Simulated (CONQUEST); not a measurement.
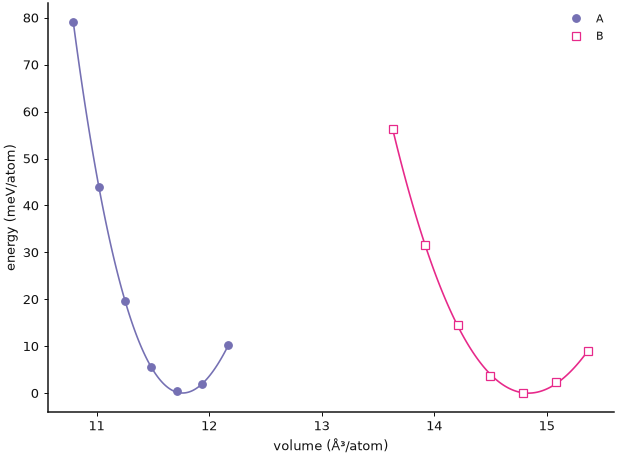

The figure compares two calculations of the energy against volume, each curve from its own zero. The first is for YN, space group Fm-3m (No. 225).

The cell holds 4 atoms.

Method: DFT in numerical atomic orbitals with pseudopotentials, no spin polarisation; energies at scaled volumes of the given cell, shape and fractions fixed, counted from the fit's minimum, third-order Birch-Murnaghan fit (CONQUEST 1.3). Level: PBE.

k mesh 8×8×6; occupations Fermi–Dirac; smearing width 0.05 eV; potentials PseudoDojo NC PBE; program settings basis DZP, grid points 36,36,60.

In the second, Y is replaced by Hf on all its sites, which gives HfN in the same structure.

Q: Which of A and B is the second calculation, and what did the change do?

A: A. The equilibrium volume falls from 14.84 to 11.76 Å³/atom (−21 %) and the bulk modulus rises from 162 to 253 GPa (+56 %).

V0 and the bulk modulus come from third-order Birch–Murnaghan fits.

Time and hardware: of two timed runs behind this (PBE equation of state), the shorter took 15 min of wall time and the longer 21 min, on one thread of Intel Xeon 6975P-C (Granite Rapids) or Intel Xeon Platinum 8581C (Emerald Rapids). The hosts were shared, so the times are rough.
